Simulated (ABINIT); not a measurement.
# Positron calculation of La3In (part 1 of 2)

The run: positron calculation of La3In (Pm-3m, 4 atoms in the cell). Method and program: Kohn-Sham DFT of a periodic cell, LDA, JTH PAW LDA v2.0, no spin polarisation (ABINIT 10.8.3).

The structure derives from an entry of the Crystallography Open Database.

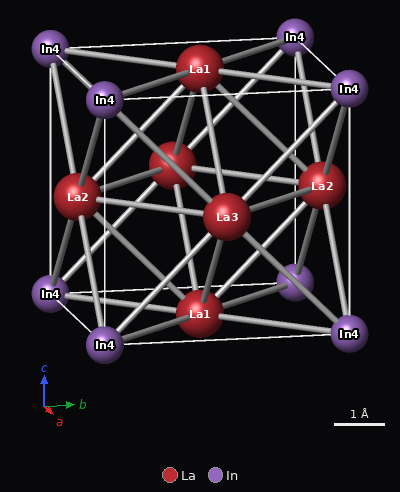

*The structure as given in the input (ball-and-stick view of the cell of the calculation, seen slightly off an axis; atoms are numbered from 1 in the order of the input). An atom can appear more than once, as a periodic image.*

Near neighbours in the periodic cell (some may lie outside the picture): La has 4 In at 3.61 Å and 8 La at 3.61 Å; In has 12 La at 3.61 Å.

### Input
```
# Datasets
ndtset 2

# Pseudopotentials
pp_dirpath "./"
pseudos "La.LDA_PW-JTH.xml, In.LDA_PW-JTH.xml"

# Structure
acell 3*1.0
rprim
     9.6565004968     0.0000000000     0.0000000000
     0.0000000000     9.6565004968     0.0000000000
     0.0000000000     0.0000000000     9.6565004968
ntypat 2
znucl 57 49
natom 4
typat 1 1 1 2
xred
            1/2            1/2            0.0
            1/2            0.0            1/2
            0.0            1/2            1/2
            0.0            0.0            0.0

# Plane-wave basis
ecut 16.0
pawecutdg 32.0

# Exchange and correlation
ixc 7

# SCF cycle
nstep 80

# Output
iomode 3
prteig 0
prtebands 0
prtwf 0

# Dataset 1: electrons
kptopt1 1
ngkpt1 4 4 4
nshiftk1 1
shiftk1 0.0 0.0 0.0
nband1 31
occopt1 4
tsmear1 0.00499791
tolvrs1 1.0e-10
prtden1 1

# Dataset 2: positron in the electrons' density
positron2 1
ixcpositron2 1
getden2 1
kptopt2 0
nkpt2 1
kpt2 0.0 0.0 0.0
nband2 1
occopt2 2
occ2 1.0
posocc2 1.0
toldfe2 1.0e-7
nline2 10
nnsclo2 2
optforces2 0
optstress2 0
prtden2 0
```

Machine: 1 thread of Arm Neoverse V1, 112 GiB of memory available, shared host.

Launch command:
```bash
abinit run.abi > log 2>&1
```

### What the program printed
```
.Version 10.8.3 of ABINIT
 DATASET    1 : space group Pm -3 m (#221); Bravais cP (primitive cubic)
================================================================================
 Values of the parameters that define the memory need for DATASET  1.
     intxc =       0    ionmov =       0      iscf =      17    lmnmax =      32
     lnmax =       8     mgfft =      36  mpssoang =       4    mqgrid =    3001
     natom =       4  nloc_mem =       2    nspden =       1   nspinor =       1
    nsppol =       1      nsym =      48    n1xccc =       1    ntypat =       2
    occopt =       4   xclevel =       1
       mpw =        2777          nfft =       46656          nkpt =          10
 PAW method is used; the additional fine FFT grid is defined by:
   mgfftf=        50    nfftf =    125000
================================================================================
================================================================================

 DATASET    2 : space group Pm -3 m (#221); Bravais cP (primitive cubic)
================================================================================
 Values of the parameters that define the memory need for DATASET  2.
     intxc =       0    ionmov =       0      iscf =      17    lmnmax =      32
     lnmax =       8     mgfft =      36  mpssoang =       4    mqgrid =    3001
     natom =       4  nloc_mem =       2    nspden =       1   nspinor =       1
    nsppol =       1      nsym =      48    n1xccc =       1    ntypat =       2
    occopt =       2   xclevel =       1
       mpw =        1389          nfft =       46656          nkpt =           1
 PAW method is used; the additional fine FFT grid is defined by:
   mgfftf=        50    nfftf =    125000
================================================================================
================================================================================

--------------------------------------------------------------------------------
------------- Echo of variables that govern the present computation ------------
--------------------------------------------------------------------------------
 -outvars: echo values of preprocessed input variables --------
            acell      1.0000000000E+00  1.0000000000E+00  1.0000000000E+00 Bohr
              amu      1.38905500E+02  1.14820000E+02
             ecut      1.60000000E+01 Hartree
           getden1          0
           getden2          1
              ixc           7
           jdtset        1    2
           kptopt1          1
           kptopt2          0
         kptrlatt        4    0    0      0    4    0      0    0    4
          kptrlen1     3.86260020E+01
          kptrlen2     3.00000000E+01
            natom           4
            nband1         31
            nband2          1
           ndtset           2
            ngfft          36      36      36
          ngfftdg          50      50      50
             nkpt1         10
             nkpt2          1
            nline1          4
            nline2         10
           nnsclo1          0
           nnsclo2          2
            nstep          80
             nsym          48
           ntypat           2
           occopt1          4
           occopt2          2
        optforces1          2
        optforces2          0
        optstress1          1
        optstress2          0
        pawecutdg      3.20000000E+01 Hartree
         positron1          0
         positron2          1
           prtden1          1
           prtden2          0
        prtebands           0
           prteig           0
            prtwf           0
            rprim      9.6565004968E+00  0.0000000000E+00  0.0000000000E+00
                       0.0000000000E+00  9.6565004968E+00  0.0000000000E+00
                       0.0000000000E+00  0.0000000000E+00  9.6565004968E+00
           shiftk1     0.00000000E+00  0.00000000E+00  0.00000000E+00
           shiftk2     5.00000000E-01  5.00000000E-01  5.00000000E-01
          spgroup         221
           toldfe1     0.00000000E+00 Hartree
           toldfe2     1.00000000E-07 Hartree
           tolvrs1     1.00000000E-10
           tolvrs2     0.00000000E+00
           tsmear1     4.99791000E-03 Hartree
           tsmear2     1.00000000E-02 Hartree
            typat      1  1  1  2
           useylm           1
           xangst      2.5549999983E+00  2.5549999983E+00  0.0000000000E+00
                       2.5549999983E+00  0.0000000000E+00  2.5549999983E+00
                       0.0000000000E+00  2.5549999983E+00  2.5549999983E+00
                       0.0000000000E+00  0.0000000000E+00  0.0000000000E+00
            xcart      4.8282502484E+00  4.8282502484E+00  0.0000000000E+00
                       4.8282502484E+00  0.0000000000E+00  4.8282502484E+00
                       0.0000000000E+00  4.8282502484E+00  4.8282502484E+00
                       0.0000000000E+00  0.0000000000E+00  0.0000000000E+00
             xred      5.0000000000E-01  5.0000000000E-01  0.0000000000E+00
                       5.0000000000E-01  0.0000000000E+00  5.0000000000E-01
                       0.0000000000E+00  5.0000000000E-01  5.0000000000E-01
                       0.0000000000E+00  0.0000000000E+00  0.0000000000E+00
            znucl       57.00000   49.00000

================================================================================

 chkinp: Checking input parameters for consistency, jdtset=   1.

 chkinp: Checking input parameters for consistency, jdtset=   2.

================================================================================
== DATASET  1 ==================================================================

--- !DatasetInfo
iteration_state: {dtset: 1, }
dimensions: {natom: 4, nkpt: 10, mband: 31, nsppol: 1, nspinor: 1, nspden: 1, mpw: 2777, }
cutoff_energies: {ecut:  16.0, pawecutdg:  32.0, }
electrons: {nelect:   4.60000000E+01, charge:   0.00000000E+00, occopt:   4.00000000E+00, tsmear:   4.99791000E-03, }
meta: {optdriver: 0, ionmov: 0, optcell: 0, iscf: 17, paral_kgb: 0, }
...

 Exchange-correlation functional for the present dataset will be:
  LDA: Perdew-Wang 92 LSD fit to Ceperley-Alder data - ixc=7
  J.P.Perdew and Y.Wang, PRB 45, 13244 (1992)

 Real(R)+Recip(G) space primitive vectors, cartesian coordinates (Bohr,Bohr^-1):
 R(1)=  9.6565005  0.0000000  0.0000000  G(1)=  0.1035572  0.0000000  0.0000000
 R(2)=  0.0000000  9.6565005  0.0000000  G(2)=  0.0000000  0.1035572  0.0000000
 R(3)=  0.0000000  0.0000000  9.6565005  G(3)=  0.0000000  0.0000000  0.1035572
 Unit cell volume ucvol=  9.0044938E+02 bohr^3
 Angles (23,13,12)=  9.00000000E+01  9.00000000E+01  9.00000000E+01 degrees

 Coarse grid specifications (used for wave-functions):

 getcut: wavevector=  0.0000  0.0000  0.0000  ngfft=  36  36  36
         ecut(hartree)=     16.000   => boxcut(ratio)=   2.07042

 Fine grid specifications (used for densities):

 getcut: wavevector=  0.0000  0.0000  0.0000  ngfft=  50  50  50
         ecut(hartree)=     32.000   => boxcut(ratio)=   2.03334

--- Pseudopotential description ------------------------------------------------
- pspini: atom type   1  psp file is ./La.LDA_PW-JTH.xml
 Pseudopotential format is: paw10
 basis_size (lnmax)=  8 (lmn_size= 32), orbitals=   0   0   1   1   2   2   3   3
 Spheres core radius: rc_sph= 2.51647158
 Shapefunction is SIN type: shapef(r)=[sin(pi*r/rshp)/(pi*r/rshp)]**2
 Radius for shape functions =  1.95079210
 Compensation charge density is not taken into account in XC energy/potential

- pspini: atom type   2  psp file is ./In.LDA_PW-JTH.xml
 Pseudopotential format is: paw10
 basis_size (lnmax)=  6 (lmn_size= 18), orbitals=   0   0   1   1   2   2
 Spheres core radius: rc_sph= 2.50644782
 Shapefunction is BESSEL type: shapef(r,l)=aa(1,l)*jl(q(1,l)*r)+aa(2,l)*jl(q(2,l)*r)
 Radius for shape functions =  1.40569481
 Compensation charge density is not taken into account in XC energy/potential

   9.95527756E+03                                ecore*ucvol(ha*bohr**3)
--------------------------------------------------------------------------------

================================================================================

--- !BeginCycle
iteration_state: {dtset: 1, }
solver: {iscf: 17, nstep: 80, nline: 4, wfoptalg: 10, }
tolerances: {tolvrs: 1.00E-10, }
...

     iter   Etot(hartree)      deltaE(h)  residm     nres2
 ETOT  1  -154.43542977399    -1.544E+02 3.467E-01 1.580E+00
 ETOT  2  -154.76998663065    -3.346E-01 5.000E-03 6.808E-01
 ETOT  3  -154.76807854275     1.908E-03 4.686E-03 1.428E-01
 ETOT  4  -154.76759851203     4.800E-04 2.179E-03 4.359E-03
 ETOT  5  -154.76763249491    -3.398E-05 1.782E-03 1.262E-03
 ETOT  6  -154.76762718660     5.308E-06 1.146E-03 9.870E-06
 ETOT  7  -154.76762794701    -7.604E-07 9.135E-04 1.771E-06
 ETOT  8  -154.76762798889    -4.188E-08 9.424E-04 2.576E-07
 ETOT  9  -154.76762799574    -6.849E-09 5.069E-04 5.907E-09
 ETOT 10  -154.76762799676    -1.022E-09 1.108E-03 7.031E-10
 ETOT 11  -154.76762799694    -1.795E-10 4.437E-04 1.338E-10
 ETOT 12  -154.76762799697    -2.990E-11 9.985E-04 1.047E-11

 At SCF step   12       nres2   =  1.05E-11 < tolvrs=  1.00E-10 =>converged.

 Cartesian components of stress tensor (hartree/bohr^3)
  sigma(1 1)=  1.62590271E-04  sigma(3 2)=  0.00000000E+00
  sigma(2 2)=  1.62590271E-04  sigma(3 1)=  0.00000000E+00
  sigma(3 3)=  1.62590271E-04  sigma(2 1)=  0.00000000E+00

--- !ResultsGS
iteration_state: {dtset: 1, }
comment   : Summary of ground state results
lattice_vectors:
- [  9.6565005,   0.0000000,   0.0000000, ]
- [  0.0000000,   9.6565005,   0.0000000, ]
- [  0.0000000,   0.0000000,   9.6565005, ]
lattice_lengths: [   9.65650,    9.65650,    9.65650, ]
lattice_angles: [ 90.000,  90.000,  90.000, ] # degrees, (23, 13, 12)
lattice_volume:   9.0044938E+02
convergence: {deltae: -2.990E-11, res2:  1.047E-11, residm:  9.985E-04, diffor: null, }
etotal    :  -1.54767628E+02
entropy   :   0.00000000E+00
fermie    :   1.59202276E-01
cartesian_stress_tensor: # hartree/bohr^3
- [  1.62590271E-04,   0.00000000E+00,   0.00000000E+00, ]
- [  0.00000000E+00,   1.62590271E-04,   0.00000000E+00, ]
- [  0.00000000E+00,   0.00000000E+00,   1.62590271E-04, ]
pressure_GPa:  -4.7836E+00
xred      :
- [  5.0000E-01,   5.0000E-01,   0.0000E+00, La]
- [  5.0000E-01,   0.0000E+00,   5.0000E-01, La]
- [  0.0000E+00,   5.0000E-01,   5.0000E-01, La]
- [  0.0000E+00,   0.0000E+00,   0.0000E+00, In]
cartesian_forces: # hartree/bohr
- [ -0.00000000E+00,  -0.00000000E+00,  -0.00000000E+00, ]
- [ -0.00000000E+00,  -0.00000000E+00,  -0.00000000E+00, ]
- [ -0.00000000E+00,  -0.00000000E+00,  -0.00000000E+00, ]
- [ -0.00000000E+00,  -0.00000000E+00,  -0.00000000E+00, ]
force_length_stats: {min:   0.00000000E+00, max:   0.00000000E+00, mean:   0.00000000E+00, }
...

 Integrated electronic density in atomic spheres:
 ------------------------------------------------
 Atom  Sphere_radius  Integrated_density
    1        2.51647          7.93218453
    2        2.51647          7.93218453
    3        2.51647          7.93218453
    4        2.50645         11.17803676

================================================================================

 ----iterations are completed or convergence reached----

 Mean square residual over all n,k,spin=   77.753E-07; max=  99.851E-05
 reduced coordinates (array xred) for    4 atoms
       0.500000000000      0.500000000000      0.000000000000
       0.500000000000      0.000000000000      0.500000000000
       0.000000000000      0.500000000000      0.500000000000
       0.000000000000      0.000000000000      0.000000000000
 rms dE/dt=  0.0000E+00; max dE/dt=  0.0000E+00; dE/dt below (all hartree)
    1       0.000000000000      0.000000000000      0.000000000000
    2       0.000000000000      0.000000000000      0.000000000000
    3       0.000000000000      0.000000000000      0.000000000000
    4       0.000000000000      0.000000000000      0.000000000000

 cartesian coordinates (angstrom) at end:
    1      2.55499999825669     2.55499999825669     0.00000000000000
    2      2.55499999825669     0.00000000000000     2.55499999825669
    3      0.00000000000000     2.55499999825669     2.55499999825669
    4      0.00000000000000     0.00000000000000     0.00000000000000

 cartesian forces (hartree/bohr) at end:
    1     -0.00000000000000    -0.00000000000000    -0.00000000000000
    2     -0.00000000000000    -0.00000000000000    -0.00000000000000
    3     -0.00000000000000    -0.00000000000000    -0.00000000000000
    4     -0.00000000000000    -0.00000000000000    -0.00000000000000
 frms,max,avg= 0.0000000E+00 0.0000000E+00   0.000E+00  0.000E+00  0.000E+00 h/b
```

Cost: the ABINIT run behind this (4 atoms in its input) took 41 s (wall time) on one thread of Arm Neoverse V1. The machine was shared, so the time is rough.
